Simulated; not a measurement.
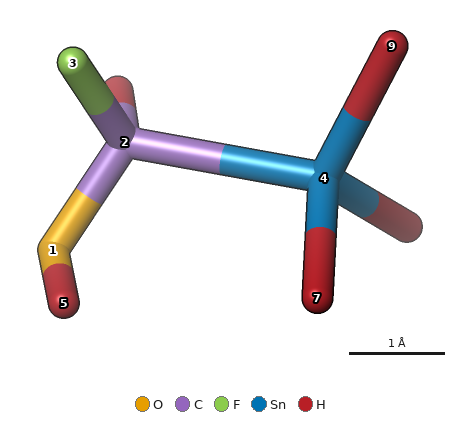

Fig. 1: The input geometry (stick view, seen at a tilt; atoms are numbered from 1 in the order of the input). Sticks mark near contacts.

## Molecular dynamics, with input and output: CH5FOSn (part 1 of 2)

The run: molecular dynamics of CH5FOSn, SMILES O[CH](F)[SnH3]. Method and program: RKS r2SCAN-rvv10/def2-SVP.

The geometry comes from this level: PBE0-D4/def2-TZVP. Figures and captions count atoms from 1; the log counts them from 0 in places.

The input
```yaml
crystal:
  periodic: [false, false, false]
  atoms:
    - {symbol: O, position_ang: [1.305750, 0.841527, -1.042601]}
    - {symbol: C, position_ang: [0.537774, 0.855683, 0.097416]}
    - {symbol: F, position_ang: [-0.350804, 1.926096, 0.062886]}
    - {symbol: Sn, position_ang: [-0.633559, -0.973933, 0.406644]}
    - {symbol: H, position_ang: [0.766411, 0.581328, -1.796187]}
    - {symbol: H, position_ang: [1.225144, 1.045397, 0.924382]}
    - {symbol: H, position_ang: [-1.201421, -1.409448, -1.148215]}
    - {symbol: H, position_ang: [0.377896, -2.207625, 1.011486]}
    - {symbol: H, position_ang: [-1.938593, -0.705324, 1.467090]}
basis:
  gaussian: {orbitals: def2-SVP}
hamiltonian: {xc: {name: r2SCAN}, dispersion: rvv10}
md: {timestep: 1 fs, n_steps: 30, ensemble: nve, temperature: 300, initial_velocities: maxwell_boltzmann, seed: 479}
```

Run as:
```bash
dft run in.yaml --threads 4 --pin off --events-out ev --progress --plain --max-ram 10444MiB
```

The program's output
```
Functional definition: r2SCAN+rVV10
  name "r2SCAN+rVV10"
  cite "Furness, Kaplan, Ning, Perdew & Sun, J. Phys. Chem. Lett. 11, 8208 (2020) doi:10.1021/acs.jpclett.0c02405"
  cite "Furness, Kaplan, Ning, Perdew & Sun, J. Phys. Chem. Lett. 11, 9248 (2020) doi:10.1021/acs.jpclett.0c03077"
  cite "Vydrov & Van Voorhis, J. Chem. Phys. 133, 244103 (2010) doi:10.1063/1.3521275"
  cite "Sabatini, Gorni & de Gironcoli, Phys. Rev. B 87, 041108(R) (2013) doi:10.1103/PhysRevB.87.041108"
  cite "Ning et al., Phys. Rev. B 106, 075422 (2022) doi:10.1103/PhysRevB.106.075422"
  parent "r2scan"
  parameter k0 = 0.174
  parameter k1 = 0.065
  parameter a1 = 4.9479
  exchange = r2scan_x(k0 = k0, k1 = k1, a1 = a1)
  correlation = r2scan_c + rvv10(11.95, 0.0093)
1030 factors; their error is unknown
mean field evaluation 1: about -11701.5272 eV, gradient 4.4e1 eV
mean field evaluation 2: about -11694.2407 eV, gradient 7.4e1 eV
mean field evaluation 4: about -11705.1355 eV, gradient 4.7e0 eV
mean field evaluation 8: about -11705.1801 eV, gradient 9.5e-2 eV
mean field evaluation 16: about -11705.1446 eV, gradient 1.2e-5 eV
mean field -11705.14462138 eV, -430.1561308038 hartree, gradient 1.2e-5 eV, S^2 0.000000; 0 other end points of the search recorded, 0 dependent functions left out
the calculation of the forces begins
reference -11705.14463224 eV, -430.1561312030 hartree; 25, 25 occupied and 68, 68 virtual orbitals, 1030 factors
md step     0: t =     0.00 fs  T =   300.0 K  F+E_penalty+E_count = -11705.14462138 eV  E_kin = 0.271446 eV  conserved = -11704.87317539 eV  (26 SCF iters)
these checks for a lower state are left out or cut short: starts, cluster_reference, orbital_swaps, neighbouring_geometries, increment
1030 factors; their error is unknown
mean field -11705.13813266 eV, -430.1558923476 hartree, gradient 2.0e-5 eV, S^2 0.000000; 0 other end points of the search recorded, 0 dependent functions left out
the calculation of the forces begins
reference -11705.13814351 eV, -430.1558927465 hartree; 25, 25 occupied and 68, 68 virtual orbitals, 1030 factors
md step     1: t =     1.00 fs  T =   293.1 K  F+E_penalty+E_count = -11705.13813266 eV  E_kin = 0.265224 eV  conserved = -11704.87290842 eV  (28 SCF iters)
[... from here on the SCF iterations and repeated set-up lines of each step are left out, up to the last step ...]
md step     2: t =     2.00 fs  T =   248.3 K  F+E_penalty+E_count = -11705.09599793 eV  E_kin = 0.224655 eV  conserved = -11704.87134337 eV  (29 SCF iters)
md step     3: t =     3.00 fs  T =   190.0 K  F+E_penalty+E_count = -11705.04167914 eV  E_kin = 0.171931 eV  conserved = -11704.86974815 eV  (28 SCF iters)
md step     4: t =     4.00 fs  T =   144.8 K  F+E_penalty+E_count = -11704.99995142 eV  E_kin = 0.131005 eV  conserved = -11704.86894690 eV  (29 SCF iters)
md step     5: t =     5.00 fs  T =   126.0 K  F+E_penalty+E_count = -11704.98330940 eV  E_kin = 0.114030 eV  conserved = -11704.86927948 eV  (28 SCF iters)
md step     6: t =     6.00 fs  T =   128.8 K  F+E_penalty+E_count = -11704.98686688 eV  E_kin = 0.116544 eV  conserved = -11704.87032265 eV  (29 SCF iters)
md step     7: t =     7.00 fs  T =   138.2 K  F+E_penalty+E_count = -11704.99579985 eV  E_kin = 0.125017 eV  conserved = -11704.87078263 eV  (28 SCF iters)
md step     8: t =     8.00 fs  T =   148.6 K  F+E_penalty+E_count = -11705.00445614 eV  E_kin = 0.134447 eV  conserved = -11704.87000868 eV  (28 SCF iters)
md step     9: t =     9.00 fs  T =   169.9 K  F+E_penalty+E_count = -11705.02355135 eV  E_kin = 0.153704 eV  conserved = -11704.86984737 eV  (29 SCF iters)
md step    10: t =    10.00 fs  T =   201.6 K  F+E_penalty+E_count = -11705.05406649 eV  E_kin = 0.182420 eV  conserved = -11704.87164634 eV  (28 SCF iters)
md step    11: t =    11.00 fs  T =   218.2 K  F+E_penalty+E_count = -11705.07044913 eV  E_kin = 0.197417 eV  conserved = -11704.87303205 eV  (29 SCF iters)
md step    12: t =    12.00 fs  T =   199.6 K  F+E_penalty+E_count = -11705.05271335 eV  E_kin = 0.180632 eV  conserved = -11704.87208098 eV  (28 SCF iters)
md step    13: t =    13.00 fs  T =   159.4 K  F+E_penalty+E_count = -11705.01421478 eV  E_kin = 0.144234 eV  conserved = -11704.86998057 eV  (29 SCF iters)
md step    14: t =    14.00 fs  T =   129.8 K  F+E_penalty+E_count = -11704.98617463 eV  E_kin = 0.117435 eV  conserved = -11704.86873915 eV  (29 SCF iters)
md step    15: t =    15.00 fs  T =   130.8 K  F+E_penalty+E_count = -11704.98756993 eV  E_kin = 0.118336 eV  conserved = -11704.86923416 eV  (28 SCF iters)
md step    16: t =    16.00 fs  T =   154.7 K  F+E_penalty+E_count = -11705.01089246 eV  E_kin = 0.139934 eV  conserved = -11704.87095888 eV  (28 SCF iters)
md step    17: t =    17.00 fs  T =   174.1 K  F+E_penalty+E_count = -11705.02995109 eV  E_kin = 0.157505 eV  conserved = -11704.87244636 eV  (29 SCF iters)
md step    18: t =    18.00 fs  T =   167.0 K  F+E_penalty+E_count = -11705.02316402 eV  E_kin = 0.151102 eV  conserved = -11704.87206159 eV  (28 SCF iters)
md step    19: t =    19.00 fs  T =   140.9 K  F+E_penalty+E_count = -11704.99743292 eV  E_kin = 0.127482 eV  conserved = -11704.86995046 eV  (29 SCF iters)
md step    20: t =    20.00 fs  T =   126.1 K  F+E_penalty+E_count = -11704.98318542 eV  E_kin = 0.114089 eV  conserved = -11704.86909652 eV  (29 SCF iters)
md step    21: t =    21.00 fs  T =   134.7 K  F+E_penalty+E_count = -11704.99252553 eV  E_kin = 0.121918 eV  conserved = -11704.87060780 eV  (29 SCF iters)
md step    22: t =    22.00 fs  T =   147.1 K  F+E_penalty+E_count = -11705.00470033 eV  E_kin = 0.133059 eV  conserved = -11704.87164106 eV  (30 SCF iters)
md step    23: t =    23.00 fs  T =   146.7 K  F+E_penalty+E_count = -11705.00374826 eV  E_kin = 0.132766 eV  conserved = -11704.87098214 eV  (30 SCF iters)
md step    24: t =    24.00 fs  T =   141.2 K  F+E_penalty+E_count = -11704.99774580 eV  E_kin = 0.127781 eV  conserved = -11704.86996430 eV  (30 SCF iters)
md step    25: t =    25.00 fs  T =   145.7 K  F+E_penalty+E_count = -11705.00154985 eV  E_kin = 0.131832 eV  conserved = -11704.86971780 eV  (28 SCF iters)
md step    26: t =    26.00 fs  T =   164.1 K  F+E_penalty+E_count = -11705.01900056 eV  E_kin = 0.148508 eV  conserved = -11704.87049256 eV  (29 SCF iters)
md step    27: t =    27.00 fs  T =   183.6 K  F+E_penalty+E_count = -11705.03810699 eV  E_kin = 0.166146 eV  conserved = -11704.87196102 eV  (29 SCF iters)
md step    28: t =    28.00 fs  T =   181.4 K  F+E_penalty+E_count = -11705.03702268 eV  E_kin = 0.164126 eV  conserved = -11704.87289709 eV  (30 SCF iters)
md step    29: t =    29.00 fs  T =   146.3 K  F+E_penalty+E_count = -11705.00390671 eV  E_kin = 0.132333 eV  conserved = -11704.87157338 eV  (30 SCF iters)
these checks for a lower state are left out or cut short: starts, cluster_reference, orbital_swaps, neighbouring_geometries, increment
1030 factors; their error is unknown
mean field -11704.96066268 eV, -430.1493704463 hartree, gradient 2.0e-5 eV, S^2 0.000000; 0 other end points of the search recorded, 0 dependent functions left out
the calculation of the forces begins
reference -11704.96067367 eV, -430.1493708501 hartree; 25, 25 occupied and 68, 68 virtual orbitals, 1030 factors
1030 factors; their error is unknown
mean field evaluation 256: about -11704.9959 eV, gradient 4.0e-2 eV
mean field -11704.96066268 eV, -430.1493704463 hartree, gradient 2.0e-5 eV, S^2 0.000000; 1 other end points of the search recorded, 0 dependent functions left out
the calculation of the forces begins
reference -11704.96067367 eV, -430.1493708501 hartree; 25, 25 occupied and 68, 68 virtual orbitals, 1030 factors
md step    30: t =    30.00 fs  T =   101.7 K  F+E_penalty+E_count = -11704.96066268 eV  E_kin = 0.092004 eV  conserved = -11704.86865897 eV  (28 SCF iters)
```

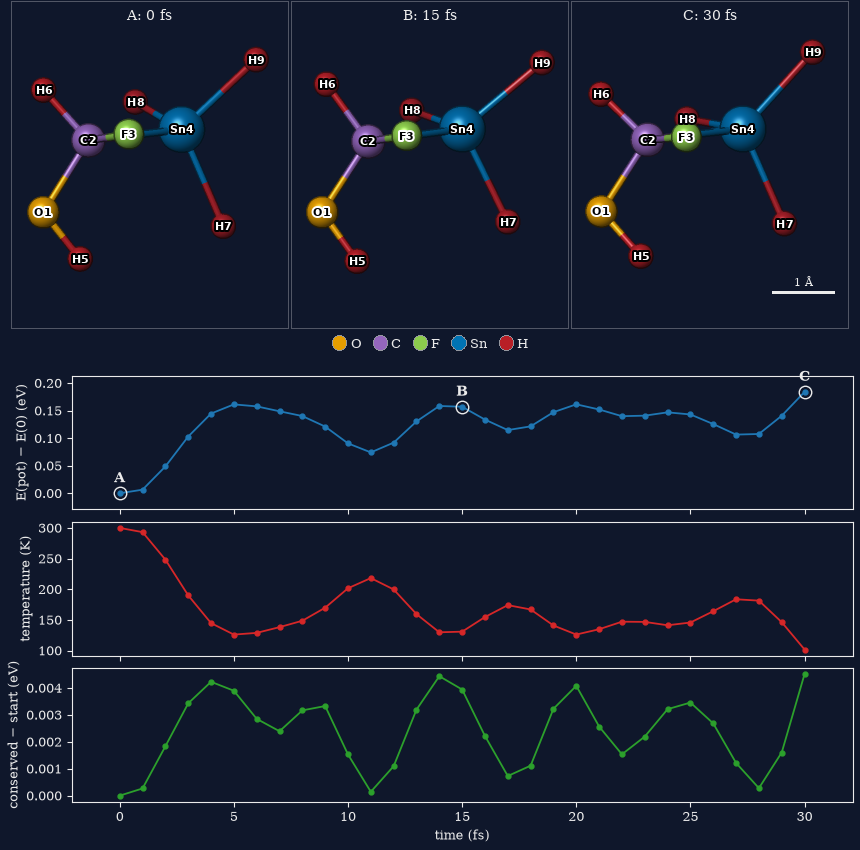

Fig. 2: Frames of the molecular dynamics (ball-and-stick, seen at an oblique angle) above the curves, on which the letters mark them. The trajectory kept here has 31 frames over 30 fs. The temperature starts at 300 K, ranges from 102 to 300 K and averages 149 K over the second half. The potential energy ends 0.184 eV above its first value. The conserved quantity stays within 0.0045 eV. After an unweighted best fit of the last frame on the first, the root-mean-square displacement is 0.12 Å.

```
Total energy: -11704.96067367 eV, -430.1493708501 hartree
Atom 0 at     1.337894     0.858666    -1.031927 Å, force    -0.870912    -0.090244    -0.441805 eV/Å
Atom 1 at     0.544950     0.915356     0.100267 Å, force    -0.883798    -0.373284    -1.205215 eV/Å
Atom 2 at    -0.321477     2.019066     0.013169 Å, force     0.514425    -0.539598     0.329781 eV/Å
Atom 3 at    -0.645144    -0.997940     0.414123 Å, force     0.479206     1.194670    -0.114249 eV/Å
Atom 4 at     0.709509     0.811497    -1.775960 Å, force     0.378531    -0.062512    -0.064919 eV/Å
Atom 5 at     1.280329     1.027607     0.858764 Å, force     0.498396     0.533546     1.587324 eV/Å
Atom 6 at    -1.234283    -1.334168    -1.114378 Å, force    -0.394089    -0.095952    -0.552887 eV/Å
Atom 7 at     0.511744    -2.145821     0.724394 Å, force     0.549178    -0.615736     0.266843 eV/Å
Atom 8 at    -1.822025    -0.962913     1.618649 Å, force    -0.270936     0.049110     0.195126 eV/Å
Dipole moment:    -0.093917    -0.216850    -0.006917 e Å
```

Trajectory as extended XYZ (Å, eV, eV/Å), 31 frames, from step=0 to step=30
```
9
Properties=species:S:1:pos:R:3:forces:R:3 step=0 time_fs=0.0 energy=-11705.14462 temperature=300.0
O     1.3057    0.8415   -1.0426    0.2951  -0.0353   0.1815
C     0.5378    0.8557    0.0974   -0.0811   0.1532  -0.3100
F    -0.3508    1.9261    0.0629   -0.1700   0.0245   0.0086
Sn   -0.6336   -0.9739    0.4066    0.0058   0.0056   0.0244
H     0.7664    0.5813   -1.7962   -0.2230  -0.0567  -0.1993
H     1.2251    1.0454    0.9244    0.2482   0.0164   0.3023
H    -1.2014   -1.4094   -1.1482   -0.0361  -0.0217  -0.0762
H     0.3779   -2.2076    1.0115    0.0474  -0.0910   0.0177
H    -1.9386   -0.7053    1.4671   -0.0863   0.0051   0.0510
9
Properties=species:S:1:pos:R:3:forces:R:3 step=1 time_fs=1.0 energy=-11705.13813 temperature=293.1
O     1.3083    0.8438   -1.0413    0.1413  -0.0652   0.1156
C     0.5308    0.8619    0.0938    0.7166  -0.0049   0.2951
F    -0.3471    1.9264    0.0609   -0.2366   0.1996   0.0449
Sn   -0.6339   -0.9744    0.4072   -0.0491  -0.2494  -0.0305
H     0.7611    0.5875   -1.7898   -0.1930  -0.0519  -0.3094
H     1.2552    1.0293    0.9249   -0.3681   0.0091  -0.1346
H    -1.2194   -1.4110   -1.1637    0.0670   0.0322   0.1548
H     0.3963   -2.2237    1.0133   -0.1289   0.1332  -0.0966
H    -1.9560   -0.7325    1.4730    0.0509  -0.0027  -0.0393
9
Properties=species:S:1:pos:R:3:forces:R:3 step=2 time_fs=2.0 energy=-11705.09600 temperature=248.3
O     1.3110    0.8460   -1.0400   -0.1077  -0.1378  -0.0896
C     0.5243    0.8681    0.0904    1.4018  -0.2289   0.7557
F    -0.3435    1.9268    0.0589   -0.3176   0.3878   0.0762
Sn   -0.6342   -0.9750    0.4077   -0.1123  -0.4633  -0.0740
H     0.7540    0.5931   -1.7863   -0.0573   0.0015  -0.2669
H     1.2818    1.0133    0.9242   -0.8692   0.0472  -0.4364
H    -1.2367   -1.4122   -1.1777    0.1586   0.0771   0.3481
H     0.4135   -2.2385    1.0142   -0.2770   0.3208  -0.1899
H    -1.9729   -0.7596    1.4785    0.1808  -0.0043  -0.1231
9
Properties=species:S:1:pos:R:3:forces:R:3 step=3 time_fs=3.0 energy=-11705.04168 temperature=190.0
O     1.3136    0.8481   -1.0387   -0.3979  -0.2305  -0.3688
C     0.5190    0.8742    0.0876    1.8744  -0.5021   0.9983
F    -0.3401    1.9274    0.0570   -0.4095   0.5794   0.1027
Sn   -0.6345   -0.9756    0.4082   -0.1750  -0.6211  -0.1089
H     0.7463    0.5988   -1.7854    0.1380   0.0796  -0.1287
H     1.3000    0.9977    0.9193   -1.1671   0.1257  -0.5380
H    -1.2525   -1.4127   -1.1884    0.2323   0.1097   0.4896
H     0.4281   -2.2503    1.0133   -0.3851   0.4575  -0.2562
H    -1.9881   -0.7868    1.4829    0.2899   0.0019  -0.1899
9
Properties=species:S:1:pos:R:3:forces:R:3 step=4 time_fs=4.0 energy=-11704.99995 temperature=144.8
O     1.3159    0.8501   -1.0376   -0.6450  -0.3086  -0.6189
C     0.5152    0.8798    0.0856    2.0930  -0.7910   1.0143
F    -0.3369    1.9282    0.0551   -0.5039   0.7607   0.1247
Sn   -0.6348   -0.9762    0.4087   -0.2302  -0.7170  -0.1389
H     0.7399    0.6052   -1.7857    0.3139   0.1461   0.0075
H     1.3071    0.9833    0.9093   -1.2333   0.2279  -0.4357
H    -1.2661   -1.4121   -1.1944    0.2843   0.1284   0.5736
H     0.4389   -2.2577    1.0099   -0.4479   0.5376  -0.2937
H    -2.0005   -0.8140    1.4854    0.3692   0.0159  -0.2329
9
Properties=species:S:1:pos:R:3:forces:R:3 step=5 time_fs=5.0 energy=-11704.98331 temperature=126.0
O     1.3179    0.8520   -1.0369   -0.7786  -0.3455  -0.7546
C     0.5131    0.8849    0.0844    2.0346  -1.0617   0.8083
F    -0.3339    1.9295    0.0533   -0.5899   0.9157   0.1420
Sn   -0.6351   -0.9769    0.4092   -0.2729  -0.7497  -0.1666
H     0.7365    0.6130   -1.7860    0.4035   0.1740   0.0628
H     1.3024    0.9712    0.8950   -1.0593   0.3375  -0.1397
H    -1.2769   -1.4104   -1.1949    0.3128   0.1328   0.5988
H     0.4455   -2.2599    1.0037   -0.4639   0.5600  -0.3028
H    -2.0093   -0.8411    1.4857    0.4136   0.0369  -0.2483
9
Properties=species:S:1:pos:R:3:forces:R:3 step=6 time_fs=6.0 energy=-11704.98687 temperature=128.8
O     1.3194    0.8536   -1.0367   -0.7669  -0.3322  -0.7339
C     0.5126    0.8890    0.0838    1.6969  -1.2841   0.3947
F    -0.3313    1.9312    0.0515   -0.6567   1.0292   0.1531
Sn   -0.6355   -0.9776    0.4097   -0.2998  -0.7193  -0.1922
H     0.7370    0.6225   -1.7857    0.3767   0.1545   0.0051
H     1.2875    0.9622    0.8795   -0.6552   0.4397   0.3272
H    -1.2848   -1.4073   -1.1896    0.3166   0.1230   0.5655
H     0.4476   -2.2568    0.9946   -0.4325   0.5254  -0.2848
H    -2.0142   -0.8678    1.4837    0.4208   0.0637  -0.2347
9
Properties=species:S:1:pos:R:3:forces:R:3 step=7 time_fs=7.0 energy=-11704.99580 temperature=138.2
O     1.3204    0.8550   -1.0369   -0.6230  -0.2772  -0.5647
C     0.5135    0.8921    0.0836    1.1470  -1.4334  -0.1541
F    -0.3289    1.9335    0.0499   -0.6975   1.0906   0.1548
Sn   -0.6359   -0.9784    0.4102   -0.3098  -0.6259  -0.2144
H     0.7411    0.6335   -1.7853    0.2464   0.0975  -0.1458
H     1.2664    0.9575    0.8671   -0.0955   0.5188   0.8837
H    -1.2896   -1.4031   -1.1790    0.2951   0.0995   0.4739
H     0.4456   -2.2486    0.9828   -0.3535   0.4354  -0.2413
H    -2.0151   -0.8938    1.4794    0.3909   0.0947  -0.1922
9
Properties=species:S:1:pos:R:3:forces:R:3 step=8 time_fs=8.0 energy=-11705.00446 temperature=148.6
O     1.3211    0.8562   -1.0375   -0.4047  -0.2047  -0.3107
C     0.5153    0.8941    0.0833    0.5764  -1.4902  -0.6438
F    -0.3270    1.9363    0.0483   -0.7112   1.0961   0.1427
Sn   -0.6363   -0.9793    0.4106   -0.3032  -0.4709  -0.2308
H     0.7475    0.6454   -1.7863    0.0684   0.0280  -0.3202
H     1.2443    0.9577    0.8631    0.4287   0.5572   1.3339
H    -1.2916   -1.3979   -1.1638    0.2481   0.0630   0.3261
H     0.4402   -2.2363    0.9686   -0.2282   0.2935  -0.1744
H    -2.0122   -0.9190    1.4732    0.3258   0.1280  -0.1227
```

The run behind this (9 atoms in its input) took 77 s on 4 threads of Arm Neoverse V2. The host was shared, and the program was a development build.
